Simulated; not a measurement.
## Cr⁴⁺: atomic calculation

System: Cr⁴⁺ (Z = 24, 20 electrons) in the configuration [Ar] 3d2 (high spin).
Method: scalar-relativistic Kohn-Sham, PBE, spin-polarised, spherical densities, finite nucleus (the in-house radial solver).

## Input
```
Z 24
configuration [Ar] 3d2
relativity scalar-relativistic
functional pbe,pbe
spin polarised
nucleus finite rms 3.6452 fm
c 137.035999084
```

Energies in input and log are in hartree, lengths in bohr (the nuclear radius in fm).

## The program's output
```
1s      1   1.0000        -218.36569119
2s      1   1.0000         -26.84674112
2p      1   3.0000         -22.92513623
3s      1   1.0000          -4.92120426
3p      1   3.0000          -3.84317754
3d      1   2.0000          -2.17093140
1s      2   1.0000        -218.36608351
2s      2   1.0000         -26.80823323
2p      2   3.0000         -22.89570240
3s      2   1.0000          -4.82540699
3p      2   3.0000          -3.74933082
3d      2   0.0000          -2.08017245
Etot -1046.8197462042272
Ekin 1057.5754970282592
Encl -2453.465427027153
Eh 395.99560876238957
Exc -46.925424967722904
err 2.976257431895145e-09
it 17
```

## Slater integrals of the outer shells (hartree)

```
 integral   value
F0(3d,3d)  0.8997
F2(3d,3d)  0.4317
F4(3d,3d)  0.2718
F0(3d,3p)  0.9373
F2(3d,3p)  0.4547
G1(3d,3p)  0.5609
G3(3d,3p)  0.3447
F0(3d,3s)  0.9570
G2(3d,3s)  0.4316
F0(3d,2p)  1.2231
F2(3d,2p)  0.2396
G1(3d,2p)  0.1768
G3(3d,2p)  0.1003
F0(3p,3p)  0.9853
```

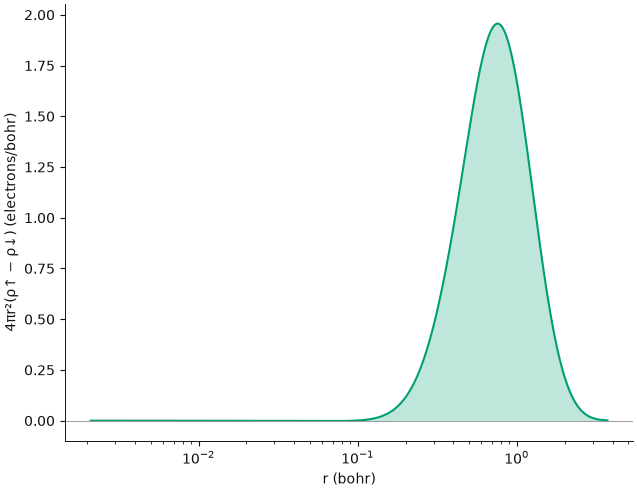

**Figure 1.** The radial spin density. The curve integrates to 2 unpaired electrons, held by 3d (+2). Its largest value, 1.96 electrons/bohr, lies near r = 0.76 bohr. Regions of the opposite sign are negligible.

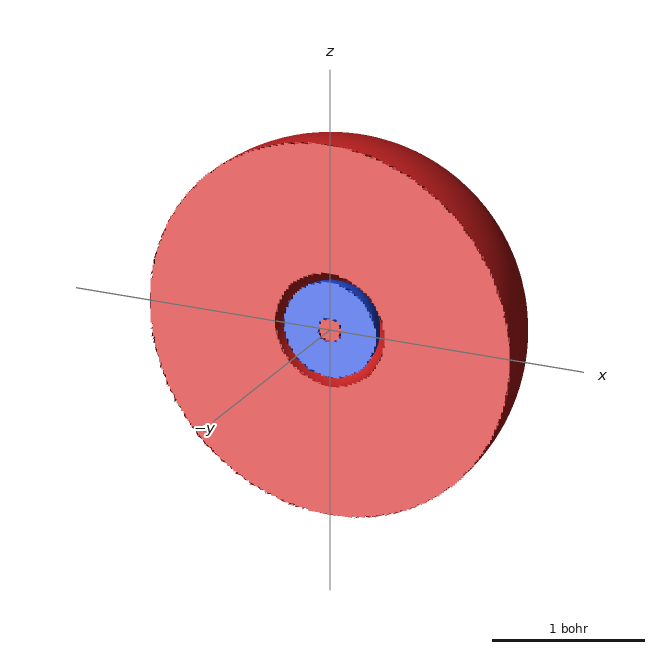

**Figure 2.** The 3s orbital of down spin. The radial function comes from the spherical calculation and is multiplied by a real spherical harmonic; the overall sign is chosen so that the largest lobe of P(r) is positive; at the scalar-relativistic level it is the large component. The surface of constant |ψ| that holds about 90 % of the electron is drawn, red where ψ is positive and blue where it is negative, with the half in front of the xz plane cut away and the cut face painted. It has no angular node and 2 radial nodes, at r = 0.0831 and 0.360 bohr. The outermost maximum of P² lies at 0.768 bohr, ⟨r⟩ = 0.877 bohr, 90 % of the charge lies within 1.30 bohr, and the eigenvalue is −131.3 eV, with 1 electron in the shell for this spin.

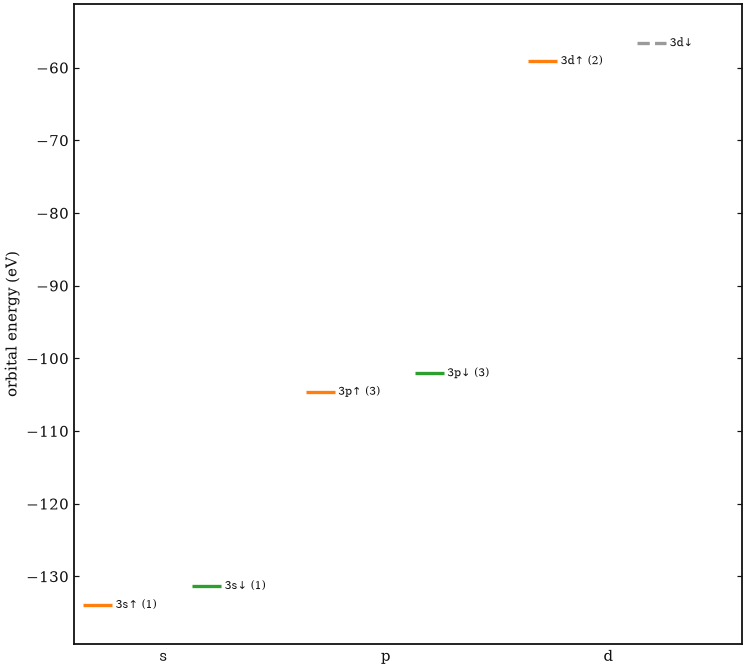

**Figure 3.** The outer levels are drawn by angular momentum (occupations in brackets, up spins at the left of each column and down spins at the right, empty levels dashed). The highest occupied level is 3d up at −59.1 eV. From the top down the occupied levels run 3d up (−59.1 eV), 3p down (−102.0 eV), 3p up (−104.6 eV), 3s down (−131.3 eV), 3s up (−133.9 eV). The lowest empty level drawn is 3d down at −56.6 eV. The largest exchange splitting (down less up) among the shells drawn in both spins is that of 3s, 2.61 eV. The semi-empirical ionisation energy (NIST) is 69.5 eV; minus the highest level, 59.1 eV, lies 15 % below it, as is usual for a semilocal functional, whose potential decays too fast.

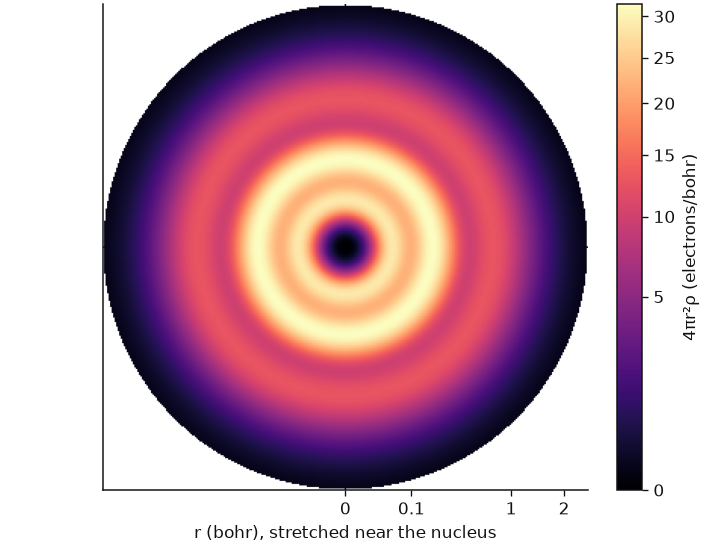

**Figure 4.** The radial density 4πr²ρ as a disc about the nucleus, with the radius drawn as r to the power 0.4. There are 3 maxima, at r = 0.0442, 0.204 and 0.756 bohr, parted by minima at 0.0976 and 0.499 bohr, inside which lie 2.1 and 10.5 electrons.

## Key numbers

- outcome: converged
- total energy: −1046.8197 hartree
- kinetic energy: 1057.5755 hartree
- electron–nucleus energy: −2453.4654 hartree
- Hartree energy: 395.995609 hartree
- exchange–correlation energy: −46.925425 hartree
- radius at density 0.001 e/bohr³: 2.53 bohr
- SCF iterations: 17
- hardware: 1 CPU thread, shared host

Cost: the run behind this needed 0.1 s of wall time on one thread (processor not recorded).
